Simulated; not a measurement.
Geometry relaxation, with input and output: GaPH₃ (part 1 of 4)

System: GaPH₃ (30 atoms in the cell).
Method: DFT PBE, scalar-relativistic, plane waves, PAW, no spin polarisation.

The structure derives from an entry of the Crystallography Open Database. It belongs to a series of runs on one base structure; here: wire along [1 1 1], 12 atoms a period, capped with H. Figures and captions count atoms from 1; the log counts them from 0 in places.

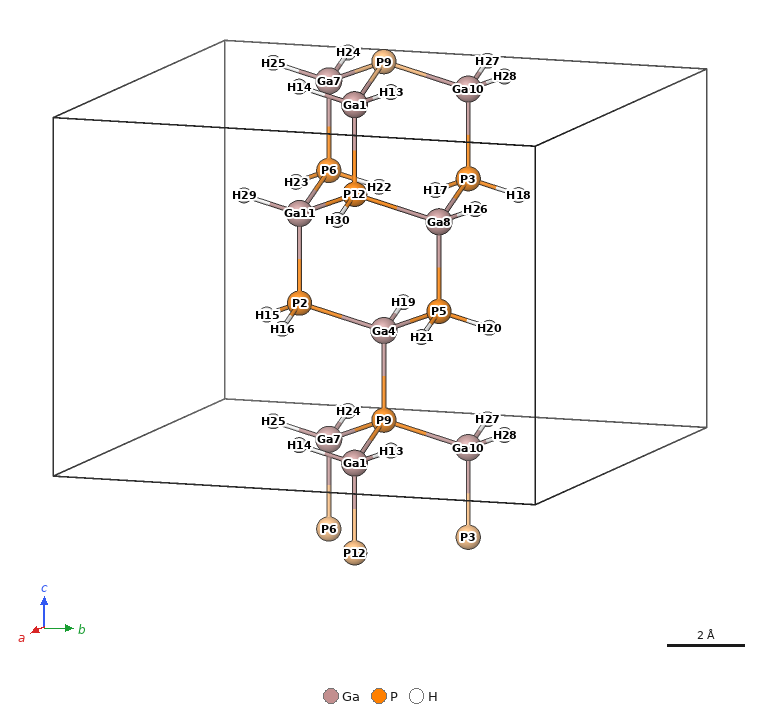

*The starting structure (ball-and-stick view of the cell of the calculation, with the vacuum cut short, seen slightly off an axis; neighbours outside the cell are drawn fainter; atoms are numbered from 1 in the order of the input).*

### Input file
```yaml
crystal:
  lattice:
    - [15.2, 0.0, 0.0]
    - [0.0, 15.8, 0.0]
    - [0.0, 0.0, 9.5350672263]
  atoms:
    - { symbol: Ga, position: [0.6155452863, 0.5, 0.0] }
    - { symbol: P, position: [0.541616441, 0.3768140856, 0.4166666667] }
    - { symbol: P, position: [0.3937587503, 0.6231859144, 0.75] }
    - { symbol: Ga, position: [0.4676875956, 0.5, 0.3333333333] }
    - { symbol: P, position: [0.541616441, 0.6231859144, 0.4166666667] }
    - { symbol: P, position: [0.3937587503, 0.3768140856, 0.75] }
    - { symbol: Ga, position: [0.3937587503, 0.3768140856, 0.0] }
    - { symbol: Ga, position: [0.541616441, 0.6231859144, 0.6666666667] }
    - { symbol: P, position: [0.4676875956, 0.5, 0.0833333333] }
    - { symbol: Ga, position: [0.3937587503, 0.6231859144, 0.0] }
    - { symbol: Ga, position: [0.541616441, 0.3768140856, 0.6666666667] }
    - { symbol: P, position: [0.6155452863, 0.5, 0.75] }
    - { symbol: H, position: [0.6642364111, 0.5811328881, 0.0548851226] }
    - { symbol: H, position: [0.6642364111, 0.4188671119, 0.0548851226] }
    - { symbol: H, position: [0.4975773344, 0.3034327473, 0.3670253456] }
    - { symbol: H, position: [0.6296946541, 0.3768140856, 0.3670253456] }
    - { symbol: H, position: [0.3497196437, 0.5498045761, 0.700358679] }
    - { symbol: H, position: [0.3497196437, 0.6965672527, 0.700358679] }
    - { symbol: H, position: [0.3703053459, 0.5, 0.3882184559] }
    - { symbol: H, position: [0.4975773344, 0.6965672527, 0.3670253456] }
    - { symbol: H, position: [0.6296946541, 0.6231859144, 0.3670253456] }
    - { symbol: H, position: [0.3497196437, 0.4501954239, 0.700358679] }
    - { symbol: H, position: [0.3497196437, 0.3034327473, 0.700358679] }
    - { symbol: H, position: [0.2963765006, 0.3768140856, 0.0548851226] }
    - { symbol: H, position: [0.4424498751, 0.2956811975, 0.0548851226] }
    - { symbol: H, position: [0.5903075658, 0.7043188025, 0.7215517892] }
    - { symbol: H, position: [0.2963765006, 0.6231859144, 0.0548851226] }
    - { symbol: H, position: [0.4424498751, 0.7043188025, 0.0548851226] }
    - { symbol: H, position: [0.5903075658, 0.2956811975, 0.7215517892] }
    - { symbol: H, position: [0.7036234994, 0.5, 0.700358679] }
basis:
  ecutwfc: 420
kpoints:
  mp_grid: { grid: [1, 1, 4] }
hamiltonian:
  xc: pbe
scf:
  occupations: { method: gaussian, width: 0.05 }
output:
  forces: true
  stress: true
  eigenvalues: true
  populations: true
  write_density: true
  write_potential: true
  elf: true
  volumetric_format: npy
relax:
  adjacent_minimum: "off"
  f_tol: 0.02
  max_steps: 45
  cell: { fix: [a, b, alpha, beta, gamma], stress_tol: 0.03 }
```

Run on 4 threads of AMD EPYC (Zen 5), 32 GiB of memory available, shared host.

Launched with:
```bash
dft run input.yaml --threads 4 --pin off --max-ram 11264MiB --backend cpu --events-out ev --progress --plain --runs-dir out
```

### What the program printed
```
Engine: dft, x86_64-unknown-linux-gnu
Pseudopotentials: kind: paw
Pseudopotential: Ga, paw, valence charge 13, recommended cutoff 420 eV (normal), Ga.paw
Pseudopotential: P, paw, valence charge 5, recommended cutoff 420 eV (normal), P.paw
Pseudopotential: H, paw, valence charge 1, recommended cutoff 420 eV (normal), H.paw
Functional definition: PBE
  parameter kappa = 0.804
  parameter beta = 0.06672455060314922
  exchange = pbe_x(kappa = kappa, mu = beta*pi^2/3)
  correlation = pbe_c(beta = beta)
Crystal: 30 atoms, lattice volume = 2289.942 Å³
Basis set: ecut = 420 eV, 44789 PW (Γ), exchange–correlation on 216×216×128 points (8 copies of the dense FFT grid, shifted against one another)
Bands: 93, of which v1, the nominal top of the filled ones, is band 63 counted from 1 (62 counted from 0)
Symmetry: 2 space group operations
Space group: Pm (ITA 6), of the structure as read, at distance tolerance 1.3e-4 Å
k-points: 3 of 4 (time reversal used)
Non-local potential: Ga, projectors of the file, l = 0: 2, l = 1: 2, l = 2: 3, l = 3: 1
Non-local potential: P, projectors of the file, l = 0: 2, l = 1: 2, l = 2: 2
Non-local potential: H, projectors of the file, l = 0: 2, l = 1: 1
PAW form: soft (Blöchl's): semilocal exchange-correlation on the pseudo side does not see the compensation charge
PAW one-centre angular grid: Ga, 590 points (default); XC on 64 Gauss nodes
PAW one-centre angular grid: P, 110 points (default); XC on 64 Gauss nodes
PAW one-centre angular grid: H, 110 points (default); XC on 64 Gauss nodes
Initial density: superposition of atomic densities (neutral atoms: chi_scale 0, normalization atom), corrected by the library's trained network
Initial wavefunctions: pseudopotential atomic-orbital guess
Functional: x = pbe(κ = 0.804, μ = 0.2195149727645171), c = pbe(β = 0.06672455060314922)
SCF iter   1: F=—  HF=-27517.727063 eV  |F-HF|=—  |Δ(HF+E_count)|=         —  Δρ=1.89e-3  dr2=3.03e-1  ethr=1.77e-3  ⟨swp⟩=11.0  Hψ=1761  notcnv=0  defer=17
preconditioner: auto → Resta (q_TF=auto, 1.683 Å⁻¹)  ε∞=1.4  [insulator: Δε(μ)=3.690 eV  Ē_g=13.757 eV  σ=0.050 eV  W_gap=1.00  n_scr=184 (ndim 8)  ℏωp=8.7 eV  f_vac=0.757  D(μ)=0.00/eV (n_scr^D=0)  ε∞_Penn≈1.4  vacuum switching on, ρ_ref=1.4e-2 e/Å³]
SCF iter   2: F=—  HF=-27517.641554 eV  |F-HF|=—  |Δ(HF+E_count)|=   8.55e-2  Δρ=8.12e-4  dr2=2.84e-2  ethr=2.40e-4  ⟨swp⟩=4.0  Hψ=458  notcnv=0  defer=68
SCF iter   3: F=—  HF=-27517.644250 eV  |F-HF|=—  |Δ(HF+E_count)|=   2.70e-3  Δρ=3.16e-4  dr2=3.90e-3  ethr=2.25e-5  ⟨swp⟩=2.0  Hψ=377  notcnv=0  defer=68
SCF iter   4: F=—  HF=-27517.647207 eV  |F-HF|=—  |Δ(HF+E_count)|=   2.96e-3  Δρ=1.53e-4  dr2=8.66e-4  ethr=3.10e-6  ⟨swp⟩=2.0  Hψ=355  notcnv=0  defer=68
SCF iter   5: F=—  HF=-27517.648327 eV  |F-HF|=—  |Δ(HF+E_count)|=   1.12e-3  Δρ=4.65e-5  dr2=1.05e-4  ethr=6.87e-7  ⟨swp⟩=3.0  Hψ=439  notcnv=0  defer=68
SCF iter   6: F=—  HF=-27517.648465 eV  |F-HF|=—  |Δ(HF+E_count)|=   1.38e-4  Δρ=1.30e-5  dr2=3.40e-6  ethr=8.36e-8  ⟨swp⟩=2.0  Hψ=292  notcnv=0  defer=68
SCF iter   7: F=—  HF=-27517.648724 eV  |F-HF|=—  |Δ(HF+E_count)|=   2.59e-4  Δρ=4.54e-6  dr2=3.89e-7  ethr=2.70e-9  ⟨swp⟩=2.0  Hψ=450  notcnv=0  defer=68
iter 8 did not close the SCF: its close was put off until two iterations running show no level that it waits for move by more than its bar (scf_convergence_deferred on its scf_iter line)
SCF iter   8: F=-27517.648724 eV  HF=-27517.648724 eV  |F-HF|=1.99e-8  |Δ(HF+E_count)|=   6.73e-7  Δρ=1.76e-6  dr2=9.17e-8  ethr=7.94e-11  ⟨swp⟩=26.7  Hψ=3007  notcnv=0
iter 9 did not close the SCF: its close was put off until two iterations running show no level that it waits for move by more than its bar (scf_convergence_deferred on its scf_iter line)
SCF iter   9: F=-27517.648724 eV  HF=-27517.648724 eV  |F-HF|=1.02e-8  |Δ(HF+E_count)|=   7.26e-8  Δρ=3.74e-7  dr2=3.51e-9  ethr=7.27e-11  ⟨swp⟩=13.3  Hψ=1939  notcnv=0
SCF iter  10: F=-27517.648724 eV  HF=-27517.648724 eV  |F-HF|=5.35e-10  |Δ(HF+E_count)|=   1.08e-8  Δρ=1.28e-7  dr2=5.81e-10  ethr=2.79e-12  ⟨swp⟩=10.7  Hψ=1721  notcnv=0
SCF 1 converged in 10 iterations: F = -27517.648724 eV  dr2 = 5.81e-10
  greatest PAW one-centre occupation: 0.994 electrons in one spin orbital (limit 2), on the Ga atom at site 7 (counted from 0), in its partial waves of l = 2
relax step   1: F+E_penalty+E_count = -27517.64872450 eV  Δ(F+E_penalty+E_count) = +0.000e0 eV  max|allowed force component| = 1.073e0 eV/Å  Δτ_max = 0.0000 Å  P = +0.031 GPa  Ω = 2289.942 Å³  fix = [a, b, alpha, beta, gamma]  reactions: a -0.052, b +0.062 GPa; beta +0.002 GPa/rad  (10 SCF iters, dr2 threshold 1.00e-7 eV, accepted)
Crystal: 30 atoms, lattice volume = 2285.546 Å³
Basis set: ecut = 420 eV, 44709 PW (Γ), exchange–correlation on 216×216×128 points (8 copies of the dense FFT grid, shifted against one another)
Initial density: handed on by an earlier stage of this run
Initial wavefunctions: those handed on with the density
iter 1 solved again at ethr=6.61e-4 eV; its pass at ethr=3.10e-3 eV (dr2=8.33e-1 eV) is discarded
SCF iter   1: F=—  HF=-27518.823102 eV  |F-HF|=—  |Δ(HF+E_count)|=         —  Δρ=7.10e-3  dr2=8.44e-1  ethr=6.61e-4  ⟨swp⟩=4.7  Hψ=1538  notcnv=0  defer=3
preconditioner: auto → Resta (q_TF=auto, 1.683 Å⁻¹)  ε∞=1.4  [insulator: Δε(μ)=3.606 eV  Ē_g=13.674 eV  σ=0.050 eV  W_gap=1.00  n_scr=184 (ndim 8)  ℏωp=8.7 eV  f_vac=0.756  D(μ)=0.00/eV (n_scr^D=0)  ε∞_Penn≈1.4  vacuum switching on, ρ_ref=1.4e-2 e/Å³]
SCF iter   2: F=—  HF=-27518.636762 eV  |F-HF|=—  |Δ(HF+E_count)|=   1.86e-1  Δρ=3.34e-3  dr2=1.21e-1  ethr=6.61e-4  ⟨swp⟩=5.3  Hψ=679  notcnv=0  defer=25
SCF iter   3: F=—  HF=-27518.634358 eV  |F-HF|=—  |Δ(HF+E_count)|=   2.40e-3  Δρ=9.64e-4  dr2=2.06e-2  ethr=9.63e-5  ⟨swp⟩=4.0  Hψ=493  notcnv=0  defer=69
SCF iter   4: F=—  HF=-27518.631988 eV  |F-HF|=—  |Δ(HF+E_count)|=   2.37e-3  Δρ=2.68e-4  dr2=2.07e-3  ethr=1.64e-5  ⟨swp⟩=2.0  Hψ=363  notcnv=0  defer=69
SCF iter   5: F=—  HF=-27518.632031 eV  |F-HF|=—  |Δ(HF+E_count)|=   4.24e-5  Δρ=7.11e-5  dr2=1.40e-4  ethr=1.64e-6  ⟨swp⟩=2.0  Hψ=363  notcnv=0  defer=69
SCF iter   6: F=—  HF=-27518.632047 eV  |F-HF|=—  |Δ(HF+E_count)|=   1.62e-5  Δρ=2.49e-5  dr2=1.66e-5  ethr=1.11e-7  ⟨swp⟩=3.0  Hψ=383  notcnv=0  defer=69
SCF iter   7: F=-27518.632051 eV  HF=-27518.632051 eV  |F-HF|=2.35e-7  |Δ(HF+E_count)|=   3.74e-6  Δρ=7.41e-6  dr2=1.35e-6  ethr=2.38e-9  ⟨swp⟩=27.7  Hψ=3229  notcnv=0
SCF 2 converged in 7 iterations: F = -27518.632051 eV  dr2 = 1.35e-6
[... from here on the iterations of each SCF are left out, up to the last one ...]
relax step   2: F+E_penalty+E_count = -27518.63205081 eV  Δ(F+E_penalty+E_count) = -9.833e-1 eV  max|allowed force component| = 3.122e-1 eV/Å  Δτ_max = 0.1911 Å  P = -0.051 GPa  Ω = 2285.546 Å³  energy of the carried Pulay correction = +5.241e-4 eV  fix = [a, b, alpha, beta, gamma]  reactions: a -0.102, b -0.069 GPa; beta +0.033 GPa/rad  (7 SCF iters, dr2 threshold 3.00e-6 eV, accepted)
Crystal: 30 atoms, lattice volume = 2284.138 Å³
Basis set: ecut = 420 eV, 44685 PW (Γ), exchange–correlation on 216×216×128 points (8 copies of the dense FFT grid, shifted against one another)
preconditioner: auto → Resta (q_TF=auto, 1.683 Å⁻¹)  ε∞=1.4  [insulator: Δε(μ)=3.913 eV  Ē_g=13.777 eV  σ=0.050 eV  W_gap=1.00  n_scr=184 (ndim 8)  ℏωp=8.7 eV  f_vac=0.756  D(μ)=0.00/eV (n_scr^D=0)  ε∞_Penn≈1.4  vacuum switching on, ρ_ref=1.4e-2 e/Å³]
SCF 3 converged in 6 iterations: F = -27518.720478 eV  dr2 = 2.72e-6
relax step   3: F+E_penalty+E_count = -27518.72047764 eV  Δ(F+E_penalty+E_count) = -8.843e-2 eV  max|allowed force component| = 1.113e-1 eV/Å  Δτ_max = 0.0953 Å  P = -0.032 GPa  Ω = 2284.138 Å³  energy of the carried Pulay correction = +6.922e-4 eV  fix = [a, b, alpha, beta, gamma]  reactions: a -0.039, b -0.046 GPa; beta -0.003 GPa/rad  (6 SCF iters, dr2 threshold 3.00e-6 eV, accepted)
Crystal: 30 atoms, lattice volume = 2279.261 Å³
Basis set: ecut = 420 eV, 44569 PW (Γ), exchange–correlation on 216×216×128 points (8 copies of the dense FFT grid, shifted against one another)
preconditioner: auto → Resta (q_TF=auto, 1.684 Å⁻¹)  ε∞=1.4  [insulator: Δε(μ)=3.901 eV  Ē_g=13.791 eV  σ=0.050 eV  W_gap=1.00  n_scr=184 (ndim 8)  ℏωp=8.7 eV  f_vac=0.757  D(μ)=0.00/eV (n_scr^D=0)  ε∞_Penn≈1.4  vacuum switching on, ρ_ref=1.4e-2 e/Å³]
SCF 4 converged in 7 iterations: F = -27518.749055 eV  dr2 = 2.30e-7
relax step   4: F+E_penalty+E_count = -27518.74905453 eV  Δ(F+E_penalty+E_count) = -2.858e-2 eV  max|allowed force component| = 1.381e-1 eV/Å  Δτ_max = 0.2000 Å  P = +0.007 GPa  Ω = 2279.261 Å³  energy of the carried Pulay correction = +1.275e-3 eV  fix = [a, b, alpha, beta, gamma]  reactions: a +0.012, b +0.016 GPa; beta +0.012 GPa/rad  (7 SCF iters, dr2 threshold 7.74e-7 eV, accepted)
Crystal: 30 atoms, lattice volume = 2278.181 Å³
Basis set: ecut = 420 eV, 44545 PW (Γ), exchange–correlation on 216×216×128 points (8 copies of the dense FFT grid, shifted against one another)
preconditioner: auto → Resta (q_TF=auto, 1.684 Å⁻¹)  ε∞=1.4  [insulator: Δε(μ)=3.904 eV  Ē_g=13.787 eV  σ=0.050 eV  W_gap=1.00  n_scr=184 (ndim 8)  ℏωp=8.7 eV  f_vac=0.756  D(μ)=0.00/eV (n_scr^D=0)  ε∞_Penn≈1.4  vacuum switching on, ρ_ref=1.4e-2 e/Å³]
SCF 5 converged in 9 iterations: F = -27518.787800 eV  dr2 = 8.04e-10
relax step   5: F+E_penalty+E_count = -27518.78780010 eV  Δ(F+E_penalty+E_count) = -3.875e-2 eV  max|allowed force component| = 7.960e-2 eV/Å  Δτ_max = 0.0968 Å  P = -0.002 GPa  Ω = 2278.181 Å³  energy of the carried Pulay correction = +1.404e-3 eV  fix = [a, b, alpha, beta, gamma]  reactions: a -0.005, b +0.009 GPa; beta -0.005 GPa/rad  (9 SCF iters, dr2 threshold 1.19e-6 eV, accepted)
Crystal: 30 atoms, lattice volume = 2266.462 Å³
Basis set: ecut = 420 eV, 44349 PW (Γ), exchange–correlation on 216×216×128 points (8 copies of the dense FFT grid, shifted against one another)
preconditioner: auto → Resta (q_TF=auto, 1.685 Å⁻¹)  ε∞=1.4  [insulator: Δε(μ)=3.939 eV  Ē_g=13.792 eV  σ=0.050 eV  W_gap=1.00  n_scr=184 (ndim 8)  ℏωp=8.8 eV  f_vac=0.755  D(μ)=0.00/eV (n_scr^D=0)  ε∞_Penn≈1.4  vacuum switching on, ρ_ref=1.4e-2 e/Å³]
SCF 6 converged in 7 iterations: F = -27518.804233 eV  dr2 = 7.68e-8
relax step   6: F+E_penalty+E_count = -27518.80423286 eV  Δ(F+E_penalty+E_count) = -1.643e-2 eV  max|allowed force component| = 6.256e-2 eV/Å  Δτ_max = 0.0762 Å  P = +0.001 GPa  Ω = 2266.462 Å³  energy of the carried Pulay correction = +2.811e-3 eV  fix = [a, b, alpha, beta, gamma]  reactions: a -0.009, b +0.002 GPa; beta -0.013 GPa/rad  (7 SCF iters, dr2 threshold 3.96e-7 eV, accepted)
Crystal: 30 atoms, lattice volume = 2257.162 Å³
Basis set: ecut = 420 eV, 44125 PW (Γ), exchange–correlation on 216×216×128 points (8 copies of the dense FFT grid, shifted against one another)
preconditioner: auto → Resta (q_TF=auto, 1.687 Å⁻¹)  ε∞=1.4  [insulator: Δε(μ)=3.948 eV  Ē_g=13.784 eV  σ=0.050 eV  W_gap=1.00  n_scr=184 (ndim 8)  ℏωp=8.8 eV  f_vac=0.754  D(μ)=0.00/eV (n_scr^D=0)  ε∞_Penn≈1.4  vacuum switching on, ρ_ref=1.4e-2 e/Å³]
SCF 7 converged in 7 iterations: F = -27518.813790 eV  dr2 = 1.21e-7
relax step   7: F+E_penalty+E_count = -27518.81379046 eV  Δ(F+E_penalty+E_count) = -9.558e-3 eV  max|allowed force component| = 7.063e-2 eV/Å  Δτ_max = 0.1144 Å  P = -0.020 GPa  Ω = 2257.162 Å³  energy of the carried Pulay correction = +3.933e-3 eV  fix = [a, b, alpha, beta, gamma]  reactions: a -0.038, b -0.017 GPa; beta -0.004 GPa/rad  (7 SCF iters, dr2 threshold 2.45e-7 eV, accepted)
Crystal: 30 atoms, lattice volume = 2256.402 Å³
Basis set: ecut = 420 eV, 44101 PW (Γ), exchange–correlation on 216×216×128 points (8 copies of the dense FFT grid, shifted against one another)
preconditioner: auto → Resta (q_TF=auto, 1.687 Å⁻¹)  ε∞=1.4  [insulator: Δε(μ)=3.954 eV  Ē_g=13.798 eV  σ=0.050 eV  W_gap=1.00  n_scr=184 (ndim 8)  ℏωp=8.8 eV  f_vac=0.755  D(μ)=0.00/eV (n_scr^D=0)  ε∞_Penn≈1.4  vacuum switching on, ρ_ref=1.4e-2 e/Å³]
SCF 8 converged in 6 iterations: F = -27518.816739 eV  dr2 = 2.24e-7
relax step   8: F+E_penalty+E_count = -27518.81673859 eV  Δ(F+E_penalty+E_count) = -2.948e-3 eV  max|allowed force component| = 3.575e-2 eV/Å  Δτ_max = 0.0387 Å  P = -0.010 GPa  Ω = 2256.402 Å³  energy of the carried Pulay correction = +4.025e-3 eV  fix = [a, b, alpha, beta, gamma]  reactions: a -0.020, b -0.010 GPa; beta -0.001 GPa/rad  (6 SCF iters, dr2 threshold 3.12e-7 eV, accepted)
```

Time and hardware: the PBE cell relaxation behind this (30 atoms in its input) took 91 s on 4 threads of AMD EPYC 9R45 (Zen 5). The machine was shared with other jobs. The program was a development build.
